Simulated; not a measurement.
# AuC (doublet): B2PLYP, PBE-QIDH over a scan of the distance Au1–C2, def2-SVP

How well do these functionals follow the top wave-function level for AuC (doublet) over a scan of the distance Au1–C2?

Computed with an electronic-structure code, Gaussian basis. Level: def2-SVP, all electrons in the functionals, frozen cores in the correlation of double hybrids and RPA.

The runs, in order: B2PLYP, PBE-QIDH, at 1.528 Å; 1.718 Å; 1.866 Å; 2.061 Å; 2.255 Å; 2.632 Å; 2.940 Å; 3.424 Å; 4.196 Å; 5.029 Å; 6.450 Å.

18 further runs of the same task are left out: 15 that didn't finish, 3 set aside as unsound or not needed.

**1. What is computed**

The geometry derives from a PBE0/def2-TZVP stationary point (not a proven minimum). One bond is set to the value named and the two fragments are kept rigid. No spin-orbit coupling is included. Elements past krypton take def2 core potentials.

2 atoms, charge 0, spin multiplicity 2.

Atoms are counted from 1 here; the program's logs count them from 0.

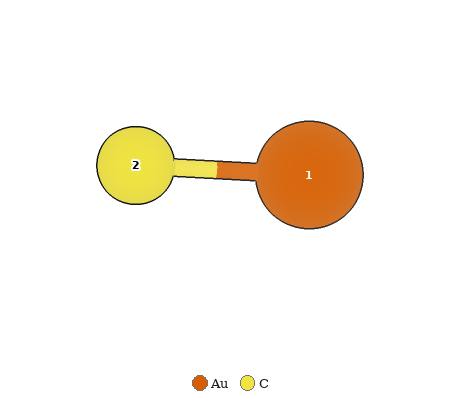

The structure; gold orange, carbon yellow; atoms are numbered from 1 in the order of the file.

No dispersion term is added.

The geometry shown and the zero of energy belong to the point 1.866 Å. The yardstick, UCCSD(T), and other wave-function levels (R restricted, U unrestricted, valence and pair active spaces) come from earlier runs.

**2. B2PLYP, 1.528 Å**

File in.yaml:

```yaml
crystal:
  periodic: [false, false, false]
  atoms:
    - {symbol: Au, position_ang: [0.000000, 0.000000, 0.000000]}
    - {symbol: C, position_ang: [0.000000, 0.000000, 1.528000]}
basis:
  gaussian: {orbitals: def2-SVP}
magnetization: {spin_polarized: true, initial_magnetization: 1}
hamiltonian: {xc: {name: B2PLYP}}
correlation: {electrons: outside_noble_gas}
```

Started as:

```bash
$ dft run in.yaml --threads 1 --pin off --events-out ev --progress --plain --max-ram 2393MiB
```

What it wrote:

```text
Functional definition: B2PLYP
  name "B2PLYP"
  cite "Grimme, J. Chem. Phys. 124, 034108 (2006) doi:10.1063/1.2148954"
  cite "Becke, Phys. Rev. A 38, 3098 (1988) doi:10.1103/PhysRevA.38.3098"
  cite "Lee, Yang & Parr, Phys. Rev. B 37, 785 (1988) doi:10.1103/PhysRevB.37.785"
  parameter a = 0.53
  parameter c = 0.27
  exchange = (1 - a)*b88_x + a*exact_x
  correlation = (1 - c)*lyp_c + c*(mp2_os + mp2_ss)
474 factors; integrals over basis functions are off by at most 1.1e-3 eV
mean field evaluation 1: about -4708.7091 eV, gradient 1.9e1 eV
mean field evaluation 2: about -4708.9524 eV, gradient 1.8e1 eV
mean field evaluation 4: about -4710.3993 eV, gradient 1.3e0 eV
mean field evaluation 8: about -4710.4221 eV, gradient 1.3e-1 eV
mean field evaluation 16: about -4710.4224 eV, gradient 4.2e-4 eV
mean field evaluation 32: about -4710.2569 eV, gradient 1.2e0 eV
mean field -4710.42235967 eV, -173.1048288791 hartree, gradient 1.3e-6 eV, S^2 0.755127; 2 other end points of the search recorded, 0 dependent functions left out
5 core orbitals not correlated: weight in the atoms' cores, before any rotation towards them, 0.997 or more for the frozen orbitals, at most 0.002 for the correlated occupied ones
reference -4710.42246842 eV, -173.1048328756 hartree; 8, 7 occupied and 33, 34 virtual orbitals, 474 factors
second order -14.44968166 eV of doubles, -0.00000000 eV of singles
Total energy: -4714.32388247 eV, -173.2482071974 hartree
```

Run time: 7 s. Hardware: 1 thread of Intel Xeon Platinum 8259CL at 2.50GHz, shared host.

From the report: ⟨S²⟩ of the determinant 0.755 (pure doublet: 0.75).

**3. B2PLYP, 1.718 Å**

Changes to in.yaml since step 2:

```diff
@@ -4,3 +4,3 @@
     - {symbol: Au, position_ang: [0.000000, 0.000000, 0.000000]}
-    - {symbol: C, position_ang: [0.000000, 0.000000, 1.528000]}
+    - {symbol: C, position_ang: [0.000000, 0.000000, 1.718000]}
 basis:
```

Launched as before.

What it wrote (excerpt; [...] marks lines left out):

```text
Functional definition: B2PLYP
  name "B2PLYP"
  cite "Grimme, J. Chem. Phys. 124, 034108 (2006) doi:10.1063/1.2148954"
  cite "Becke, Phys. Rev. A 38, 3098 (1988) doi:10.1103/PhysRevA.38.3098"
  cite "Lee, Yang & Parr, Phys. Rev. B 37, 785 (1988) doi:10.1103/PhysRevB.37.785"
[...]
474 factors; integrals over basis functions are off by at most 7.5e-4 eV
[...]
mean field -4712.55276025 eV, -173.1831196560 hartree, gradient 5.2e-6 eV, S^2 0.757011; 4 other end points of the search recorded, 0 dependent functions left out
5 core orbitals not correlated: weight in the atoms' cores, before any rotation towards them, 0.999 or more for the frozen orbitals, at most 0.000 for the correlated occupied ones
reference -4712.55286864 eV, -173.1831236393 hartree; 8, 7 occupied and 33, 34 virtual orbitals, 474 factors
second order -13.99942459 eV of doubles, -0.00000000 eV of singles
Total energy: -4716.33271327 eV, -173.3220303677 hartree
```

It took 6 s on 1 thread of Intel Xeon Platinum 8259CL at 2.50GHz, shared host.

From the report: ⟨S²⟩ of the determinant 0.757 (pure doublet: 0.75).

**4. B2PLYP, 1.866 Å**

Changes to in.yaml since step 3:

```diff
@@ -4,3 +4,3 @@
     - {symbol: Au, position_ang: [0.000000, 0.000000, 0.000000]}
-    - {symbol: C, position_ang: [0.000000, 0.000000, 1.718000]}
+    - {symbol: C, position_ang: [0.000000, 0.000000, 1.865600]}
 basis:
```

The command is unchanged.

What it wrote (excerpt; [...] marks lines left out):

```text
Functional definition: B2PLYP
  name "B2PLYP"
  cite "Grimme, J. Chem. Phys. 124, 034108 (2006) doi:10.1063/1.2148954"
  cite "Becke, Phys. Rev. A 38, 3098 (1988) doi:10.1103/PhysRevA.38.3098"
  cite "Lee, Yang & Parr, Phys. Rev. B 37, 785 (1988) doi:10.1103/PhysRevB.37.785"
[...]
472 factors; integrals over basis functions are off by at most 1.1e-3 eV
[...]
mean field -4712.99128436 eV, -173.1992351200 hartree, gradient 6.8e-8 eV, S^2 0.770076; 6 other end points of the search recorded, 0 dependent functions left out
5 core orbitals not correlated: weight in the atoms' cores, before any rotation towards them, 1.000 or more for the frozen orbitals, at most 0.000 for the correlated occupied ones
reference -4712.99139176 eV, -173.1992390670 hartree; 8, 7 occupied and 33, 34 virtual orbitals, 472 factors
second order -13.46283506 eV of doubles, -0.00000000 eV of singles
Total energy: -4716.62635723 eV, -173.3328215841 hartree
```

It took 14 s on 1 thread of Intel Xeon Platinum 8259CL at 2.50GHz, shared host.

From the report: ⟨S²⟩ of the determinant 0.770 (pure doublet: 0.75).

**5. B2PLYP, 2.061 Å**

Changes to in.yaml since step 4:

```diff
@@ -4,3 +4,3 @@
     - {symbol: Au, position_ang: [0.000000, 0.000000, 0.000000]}
-    - {symbol: C, position_ang: [0.000000, 0.000000, 1.865600]}
+    - {symbol: C, position_ang: [0.000000, 0.000000, 2.061000]}
 basis:
```

Launched as before.

What it wrote (excerpt; [...] marks lines left out):

```text
Functional definition: B2PLYP
  name "B2PLYP"
  cite "Grimme, J. Chem. Phys. 124, 034108 (2006) doi:10.1063/1.2148954"
  cite "Becke, Phys. Rev. A 38, 3098 (1988) doi:10.1103/PhysRevA.38.3098"
  cite "Lee, Yang & Parr, Phys. Rev. B 37, 785 (1988) doi:10.1103/PhysRevB.37.785"
[...]
470 factors; integrals over basis functions are off by at most 1.4e-3 eV
[...]
mean field -4712.90378733 eV, -173.1960196633 hartree, gradient 1.9e-6 eV, S^2 0.874519; 6 other end points of the search recorded, 0 dependent functions left out
5 core orbitals not correlated: weight in the atoms' cores, before any rotation towards them, 1.000 or more for the frozen orbitals, at most 0.000 for the correlated occupied ones
reference -4712.90389638 eV, -173.1960236711 hartree; 8, 7 occupied and 33, 34 virtual orbitals, 470 factors
second order -12.65375548 eV of doubles, -0.00000000 eV of singles
Total energy: -4716.32041036 eV, -173.3215782440 hartree
```

Wall time 17 s (1 thread of Intel Xeon Platinum 8259CL at 2.50GHz, shared host).

From the report: ⟨S²⟩ of the determinant 0.875 (pure doublet: 0.75).

From 1.866 Å: +7.1 kcal/mol.

**6. B2PLYP, 2.255 Å**

Changes to in.yaml since step 5:

```diff
@@ -4,3 +4,3 @@
     - {symbol: Au, position_ang: [0.000000, 0.000000, 0.000000]}
-    - {symbol: C, position_ang: [0.000000, 0.000000, 2.061000]}
+    - {symbol: C, position_ang: [0.000000, 0.000000, 2.255000]}
 basis:
```

The command is unchanged.

What it wrote (excerpt; [...] marks lines left out):

```text
Functional definition: B2PLYP
  name "B2PLYP"
  cite "Grimme, J. Chem. Phys. 124, 034108 (2006) doi:10.1063/1.2148954"
  cite "Becke, Phys. Rev. A 38, 3098 (1988) doi:10.1103/PhysRevA.38.3098"
  cite "Lee, Yang & Parr, Phys. Rev. B 37, 785 (1988) doi:10.1103/PhysRevB.37.785"
[...]
470 factors; integrals over basis functions are off by at most 8.6e-4 eV
[...]
mean field -4712.54489445 eV, -173.1828305935 hartree, gradient 4.3e-6 eV, S^2 0.966680; 6 other end points of the search recorded, 0 dependent functions left out
5 core orbitals not correlated: weight in the atoms' cores, before any rotation towards them, 1.000 or more for the frozen orbitals, at most 0.000 for the correlated occupied ones
reference -4712.54500494 eV, -173.1828346540 hartree; 8, 7 occupied and 33, 34 virtual orbitals, 470 factors
second order -11.99956520 eV of doubles, -0.00000000 eV of singles
Total energy: -4715.78488755 eV, -173.3018981436 hartree
```

Wall time 10 s (1 thread of Intel Xeon Platinum 8259CL at 2.50GHz, shared host).

From the report: ⟨S²⟩ of the determinant 0.967 (pure doublet: 0.75).

From 1.866 Å: +19.4 kcal/mol.

**7. B2PLYP, 2.632 Å**

Changes to in.yaml since step 6:

```diff
@@ -4,3 +4,3 @@
     - {symbol: Au, position_ang: [0.000000, 0.000000, 0.000000]}
-    - {symbol: C, position_ang: [0.000000, 0.000000, 2.255000]}
+    - {symbol: C, position_ang: [0.000000, 0.000000, 2.632000]}
 basis:
```

Launched as before.

What it wrote (excerpt; [...] marks lines left out):

```text
Functional definition: B2PLYP
  name "B2PLYP"
  cite "Grimme, J. Chem. Phys. 124, 034108 (2006) doi:10.1063/1.2148954"
  cite "Becke, Phys. Rev. A 38, 3098 (1988) doi:10.1103/PhysRevA.38.3098"
  cite "Lee, Yang & Parr, Phys. Rev. B 37, 785 (1988) doi:10.1103/PhysRevB.37.785"
[...]
470 factors; integrals over basis functions are off by at most 4.4e-4 eV
[...]
mean field -4711.92446812 eV, -173.1600303462 hartree, gradient 1.8e-6 eV, S^2 1.325962; 12 other end points of the search recorded, 0 dependent functions left out
5 core orbitals not correlated: weight in the atoms' cores, before any rotation towards them, 1.000 or more for the frozen orbitals, at most 0.000 for the correlated occupied ones
reference -4711.92457825 eV, -173.1600343936 hartree; 8, 7 occupied and 33, 34 virtual orbitals, 470 factors
second order -10.73840168 eV of doubles, -0.00000000 eV of singles
Total energy: -4714.82394671 eV, -173.2665842190 hartree
```

It took 24 s on 1 thread of Intel Xeon Platinum 8259CL at 2.50GHz, shared host.

From the report: ⟨S²⟩ of the determinant 1.326 (pure doublet: 0.75). The determinant is far from a pure spin state, so its energy mixes those of several spin states (harmless only where they are near-degenerate, as at dissociation).

From 1.866 Å: +41.6 kcal/mol.

**8. B2PLYP, 2.940 Å**

Changes to in.yaml since step 7:

```diff
@@ -4,3 +4,3 @@
     - {symbol: Au, position_ang: [0.000000, 0.000000, 0.000000]}
-    - {symbol: C, position_ang: [0.000000, 0.000000, 2.632000]}
+    - {symbol: C, position_ang: [0.000000, 0.000000, 2.940000]}
 basis:
```

Same command.

What it wrote (excerpt; [...] marks lines left out):

```text
Functional definition: B2PLYP
  name "B2PLYP"
  cite "Grimme, J. Chem. Phys. 124, 034108 (2006) doi:10.1063/1.2148954"
  cite "Becke, Phys. Rev. A 38, 3098 (1988) doi:10.1103/PhysRevA.38.3098"
  cite "Lee, Yang & Parr, Phys. Rev. B 37, 785 (1988) doi:10.1103/PhysRevB.37.785"
[...]
470 factors; integrals over basis functions are off by at most 6.2e-4 eV
[...]
mean field -4711.66612637 eV, -173.1505364622 hartree, gradient 2.0e-6 eV, S^2 1.539244; 15 other end points of the search recorded, 0 dependent functions left out
5 core orbitals not correlated: weight in the atoms' cores, before any rotation towards them, 1.000 or more for the frozen orbitals, at most 0.000 for the correlated occupied ones
reference -4711.66623681 eV, -173.1505405207 hartree; 8, 7 occupied and 33, 34 virtual orbitals, 470 factors
second order -10.23122107 eV of doubles, -0.00000000 eV of singles
Total energy: -4714.42866650 eV, -173.2520579394 hartree
```

Wall time 27 s (1 thread of Intel Xeon Platinum 8259CL at 2.50GHz, shared host).

From the report: ⟨S²⟩ of the determinant 1.539 (pure doublet: 0.75). The determinant is far from a pure spin state, so its energy mixes those of several spin states (harmless only where they are near-degenerate, as at dissociation).

From 1.866 Å: +50.7 kcal/mol.

**9. B2PLYP, 3.424 Å**

Changes to in.yaml since step 8:

```diff
@@ -4,3 +4,3 @@
     - {symbol: Au, position_ang: [0.000000, 0.000000, 0.000000]}
-    - {symbol: C, position_ang: [0.000000, 0.000000, 2.940000]}
+    - {symbol: C, position_ang: [0.000000, 0.000000, 3.424000]}
 basis:
```

The command is unchanged.

What it wrote (excerpt; [...] marks lines left out):

```text
Functional definition: B2PLYP
  name "B2PLYP"
  cite "Grimme, J. Chem. Phys. 124, 034108 (2006) doi:10.1063/1.2148954"
  cite "Becke, Phys. Rev. A 38, 3098 (1988) doi:10.1103/PhysRevA.38.3098"
  cite "Lee, Yang & Parr, Phys. Rev. B 37, 785 (1988) doi:10.1103/PhysRevB.37.785"
[...]
470 factors; integrals over basis functions are off by at most 5.7e-4 eV
[...]
mean field -4711.49738216 eV, -173.1443352267 hartree, gradient 2.3e-6 eV, S^2 1.684693; 16 other end points of the search recorded, 0 dependent functions left out
5 core orbitals not correlated: weight in the atoms' cores, before any rotation towards them, 1.000 or more for the frozen orbitals, at most 0.000 for the correlated occupied ones
reference -4711.49749940 eV, -173.1443395352 hartree; 8, 7 occupied and 33, 34 virtual orbitals, 470 factors
second order -9.94248867 eV of doubles, -0.00000000 eV of singles
Total energy: -4714.18197134 eV, -173.2429920595 hartree
```

It took 26 s on 1 thread of Intel Xeon Platinum 8259CL at 2.50GHz, shared host.

From the report: ⟨S²⟩ of the determinant 1.685 (pure doublet: 0.75). The determinant is far from a pure spin state, so its energy mixes those of several spin states (harmless only where they are near-degenerate, as at dissociation).

From 1.866 Å: +56.4 kcal/mol.

**10. B2PLYP, 4.196 Å**

Changes to in.yaml since step 9:

```diff
@@ -4,3 +4,3 @@
     - {symbol: Au, position_ang: [0.000000, 0.000000, 0.000000]}
-    - {symbol: C, position_ang: [0.000000, 0.000000, 3.424000]}
+    - {symbol: C, position_ang: [0.000000, 0.000000, 4.196000]}
 basis:
```

Same command.

What it wrote (excerpt; [...] marks lines left out):

```text
Functional definition: B2PLYP
  name "B2PLYP"
  cite "Grimme, J. Chem. Phys. 124, 034108 (2006) doi:10.1063/1.2148954"
  cite "Becke, Phys. Rev. A 38, 3098 (1988) doi:10.1103/PhysRevA.38.3098"
  cite "Lee, Yang & Parr, Phys. Rev. B 37, 785 (1988) doi:10.1103/PhysRevB.37.785"
[...]
470 factors; integrals over basis functions are off by at most 6.6e-4 eV
[...]
mean field -4711.42426690 eV, -173.1416482905 hartree, gradient 7.4e-6 eV, S^2 1.743647; 19 other end points of the search recorded, 0 dependent functions left out
5 core orbitals not correlated: weight in the atoms' cores, before any rotation towards them, 1.000 or more for the frozen orbitals, at most 0.000 for the correlated occupied ones
reference -4711.42438907 eV, -173.1416527801 hartree; 8, 7 occupied and 33, 34 virtual orbitals, 470 factors
second order -9.83835803 eV of doubles, -0.00000000 eV of singles
Total energy: -4714.08074574 eV, -173.2392720871 hartree
```

Wall time 39 s (1 thread of Intel Xeon Platinum 8259CL at 2.50GHz, shared host).

From the report: ⟨S²⟩ of the determinant 1.744 (pure doublet: 0.75). The determinant is far from a pure spin state, so its energy mixes those of several spin states (harmless only where they are near-degenerate, as at dissociation).

From 1.866 Å: +58.7 kcal/mol.

**11. B2PLYP, 5.029 Å**

Changes to in.yaml since step 10:

```diff
@@ -4,3 +4,3 @@
     - {symbol: Au, position_ang: [0.000000, 0.000000, 0.000000]}
-    - {symbol: C, position_ang: [0.000000, 0.000000, 4.196000]}
+    - {symbol: C, position_ang: [0.000000, 0.000000, 5.029000]}
 basis:
```

The command is unchanged.

What it wrote (excerpt; [...] marks lines left out):

```text
Functional definition: B2PLYP
  name "B2PLYP"
  cite "Grimme, J. Chem. Phys. 124, 034108 (2006) doi:10.1063/1.2148954"
  cite "Becke, Phys. Rev. A 38, 3098 (1988) doi:10.1103/PhysRevA.38.3098"
  cite "Lee, Yang & Parr, Phys. Rev. B 37, 785 (1988) doi:10.1103/PhysRevB.37.785"
[...]
470 factors; integrals over basis functions are off by at most 4.4e-4 eV
[...]
mean field -4711.40766027 eV, -173.1410380081 hartree, gradient 1.0e-9 eV, S^2 1.753487; 17 other end points of the search recorded, 0 dependent functions left out
5 core orbitals not correlated: weight in the atoms' cores, before any rotation towards them, 1.000 or more for the frozen orbitals, at most 0.000 for the correlated occupied ones
reference -4711.40779063 eV, -173.1410427986 hartree; 8, 7 occupied and 33, 34 virtual orbitals, 470 factors
second order -9.81784206 eV of doubles, -0.00000000 eV of singles
Total energy: -4714.05860798 eV, -173.2384585397 hartree
```

Wall time 60 s (1 thread of Intel Xeon Platinum 8259CL at 2.50GHz, shared host).

From the report: ⟨S²⟩ of the determinant 1.753 (pure doublet: 0.75). The determinant is far from a pure spin state, so its energy mixes those of several spin states (harmless only where they are near-degenerate, as at dissociation).

From 1.866 Å: +59.2 kcal/mol.

**12. B2PLYP, 6.450 Å**

Changes to in.yaml since step 11:

```diff
@@ -4,3 +4,3 @@
     - {symbol: Au, position_ang: [0.000000, 0.000000, 0.000000]}
-    - {symbol: C, position_ang: [0.000000, 0.000000, 5.029000]}
+    - {symbol: C, position_ang: [0.000000, 0.000000, 6.450000]}
 basis:
```

Launched as before.

What it wrote (excerpt; [...] marks lines left out):

```text
Functional definition: B2PLYP
  name "B2PLYP"
  cite "Grimme, J. Chem. Phys. 124, 034108 (2006) doi:10.1063/1.2148954"
  cite "Becke, Phys. Rev. A 38, 3098 (1988) doi:10.1103/PhysRevA.38.3098"
  cite "Lee, Yang & Parr, Phys. Rev. B 37, 785 (1988) doi:10.1103/PhysRevB.37.785"
[...]
470 factors; integrals over basis functions are off by at most 2.0e-4 eV
[...]
mean field -4711.40179367 eV, -173.1408224146 hartree, gradient 8.5e-11 eV, S^2 1.754908; 10 other end points of the search recorded, 0 dependent functions left out
5 core orbitals not correlated: weight in the atoms' cores, before any rotation towards them, 1.000 or more for the frozen orbitals, at most 0.000 for the correlated occupied ones
reference -4711.40193436 eV, -173.1408275849 hartree; 8, 7 occupied and 33, 34 virtual orbitals, 470 factors
second order -9.81153991 eV of doubles, -0.00000000 eV of singles
Total energy: -4714.05105014 eV, -173.2381807940 hartree
```

It took 52 s on 1 thread of Intel Xeon Platinum 8259CL at 2.50GHz, shared host.

From the report: ⟨S²⟩ of the determinant 1.755 (pure doublet: 0.75). The determinant is far from a pure spin state, so its energy mixes those of several spin states (harmless only where they are near-degenerate, as at dissociation).

From 1.866 Å: +59.4 kcal/mol.

**13. PBE-QIDH, 1.528 Å**

File in.yaml:

```yaml
crystal:
  periodic: [false, false, false]
  atoms:
    - {symbol: Au, position_ang: [0.000000, 0.000000, 0.000000]}
    - {symbol: C, position_ang: [0.000000, 0.000000, 1.528000]}
basis:
  gaussian: {orbitals: def2-SVP}
magnetization: {spin_polarized: true, initial_magnetization: 1}
hamiltonian: {xc: {name: PBE-QIDH}}
correlation: {electrons: outside_noble_gas}
```

The command is unchanged.

What it wrote (excerpt; [...] marks lines left out):

```text
Functional definition: PBE-QIDH
  name "PBE-QIDH"
  cite "Brémond, Sancho-García, Pérez-Jiménez & Adamo, J. Chem. Phys. 141, 031101 (2014) doi:10.1063/1.4890314"
  cite "Perdew, Burke & Ernzerhof, Phys. Rev. Lett. 77, 3865 (1996) doi:10.1103/PhysRevLett.77.3865"
[...]
474 factors; integrals over basis functions are off by at most 1.1e-3 eV
[...]
mean field -4708.80997812 eV, -173.0455749498 hartree, gradient 3.8e-6 eV, S^2 0.756385; 4 other end points of the search recorded, 0 dependent functions left out
5 core orbitals not correlated: weight in the atoms' cores, before any rotation towards them, 0.997 or more for the frozen orbitals, at most 0.002 for the correlated occupied ones
reference -4708.80998733 eV, -173.0455752884 hartree; 8, 7 occupied and 33, 34 virtual orbitals, 474 factors
second order -13.26345745 eV of doubles, -0.00000000 eV of singles
Total energy: -4713.23113981 eV, -173.2080496454 hartree
```

It took 7 s on 1 thread of Intel Xeon Platinum 8259CL at 2.50GHz, shared host.

From the report: ⟨S²⟩ of the determinant 0.756 (pure doublet: 0.75).

**14. PBE-QIDH, 1.718 Å**

Changes to in.yaml since step 13:

```diff
@@ -4,3 +4,3 @@
     - {symbol: Au, position_ang: [0.000000, 0.000000, 0.000000]}
-    - {symbol: C, position_ang: [0.000000, 0.000000, 1.528000]}
+    - {symbol: C, position_ang: [0.000000, 0.000000, 1.718000]}
 basis:
```

The command is unchanged.

What it wrote (excerpt; [...] marks lines left out):

```text
Functional definition: PBE-QIDH
  name "PBE-QIDH"
  cite "Brémond, Sancho-García, Pérez-Jiménez & Adamo, J. Chem. Phys. 141, 031101 (2014) doi:10.1063/1.4890314"
  cite "Perdew, Burke & Ernzerhof, Phys. Rev. Lett. 77, 3865 (1996) doi:10.1103/PhysRevLett.77.3865"
[...]
474 factors; integrals over basis functions are off by at most 7.5e-4 eV
[...]
mean field -4710.92368556 eV, -173.1232522655 hartree, gradient 1.6e-6 eV, S^2 0.926229; 6 other end points of the search recorded, 0 dependent functions left out
5 core orbitals not correlated: weight in the atoms' cores, before any rotation towards them, 0.999 or more for the frozen orbitals, at most 0.000 for the correlated occupied ones
reference -4710.92369468 eV, -173.1232526007 hartree; 8, 7 occupied and 33, 34 virtual orbitals, 474 factors
second order -12.48231441 eV of doubles, -0.00000000 eV of singles
Total energy: -4715.08446615 eV, -173.2761581320 hartree
```

Wall time 6 s (1 thread of Intel Xeon Platinum 8259CL at 2.50GHz, shared host).

From the report: ⟨S²⟩ of the determinant 0.926 (pure doublet: 0.75).

[end of part 1 of 2]
